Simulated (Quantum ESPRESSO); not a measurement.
# LiCl, NaCl, KCl and RbCl side by side

LiCl, NaCl, KCl and RbCl in one structure type (Fm3̄m), each computed with PBE in Quantum ESPRESSO. They differ in one element alone, Li, Na, K and Rb, which stand in one column of the periodic table. Each panel has its zero at its own valence-band top.

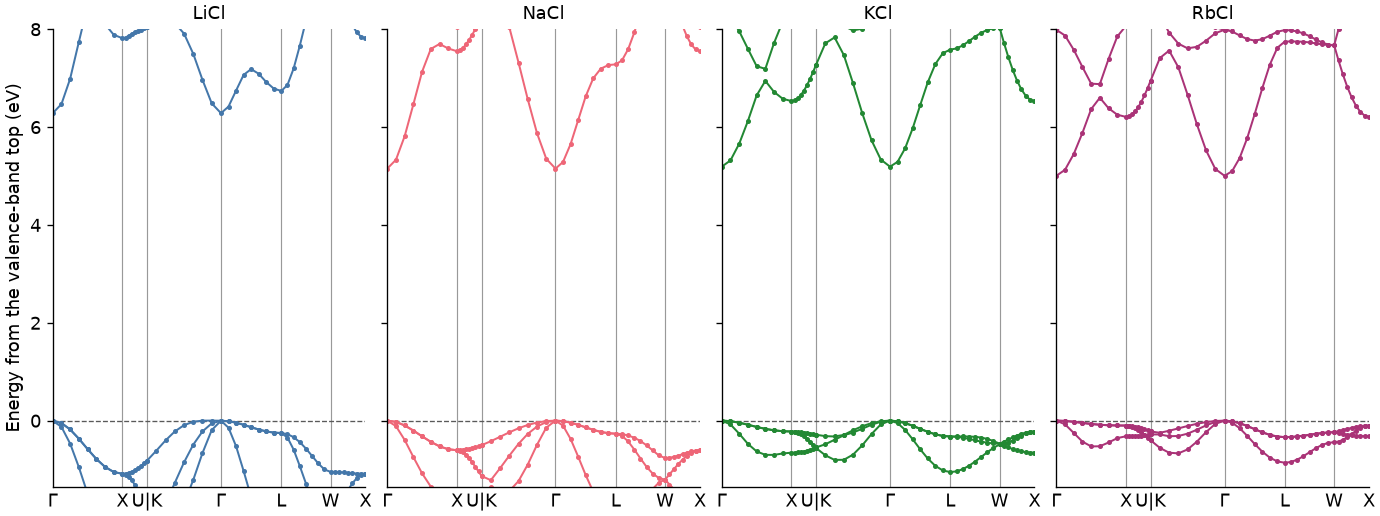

```
compound  a (Å)  gap on the path (eV)           kind                                     valence top  conduction bottom
    LiCl   5.14                  6.28  nearly direct  between Γ and K (about 13 % of the way from Γ)                  Γ
    NaCl   5.62                  5.15         direct                                               Γ                  Γ
     KCl   6.29                  5.19         direct                                               Γ                  Γ
    RbCl   6.58                  5.00         direct                                               Γ                  Γ
```

The gap doesn't follow the column: LiCl has 6.28 eV, NaCl has 5.15 eV, KCl has 5.19 eV and RbCl has 5.00 eV. LiCl is nearly direct, NaCl is direct, KCl is direct and RbCl is direct.

Measured cost of this study's runs, whether or not they are used above (Quantum ESPRESSO's pw.x, PBE, 2 atoms), on shared hosts:

| run | formula | k-mesh | cutoff | hardware | wall time |
| --- | --- | --- | --- | --- | --- |
| SCF | LiCl | 8×8×8 | 66 Ry | 4 MPI ranks of Arm Neoverse V1 | 3.4 s |
| bands at fixed density | LiCl | – | 66 Ry | 4 MPI ranks of Arm Neoverse V1 | 2.8 s |
| SCF | NaCl | 6×6×6 | 76 Ry | 4 MPI ranks of Arm Neoverse V1 | 4.3 s |
| bands at fixed density | NaCl | – | 76 Ry | 4 MPI ranks of Arm Neoverse V1 | 4.6 s |
| SCF | KCl | 6×6×6 | 66 Ry | 4 MPI ranks of Intel Xeon Platinum 8259CL at 2.50GHz (Skylake/Cascade Lake) | 6.7 s |
| bands at fixed density | KCl | – | 66 Ry | 4 MPI ranks of Intel Xeon Platinum 8259CL at 2.50GHz (Skylake/Cascade Lake) | 8 s |
| SCF | RbCl | 6×6×6 | 50 Ry | 4 MPI ranks of Intel Xeon 6975P-C (Granite Rapids) | 4.1 s |
| bands at fixed density | RbCl | – | 50 Ry | 4 MPI ranks of Intel Xeon 6975P-C (Granite Rapids) | 4 s |

Each time is that of one step. Some steps read the files of earlier runs, which need not all be listed here.

[This study's Quantum ESPRESSO runs used version 7.5.]
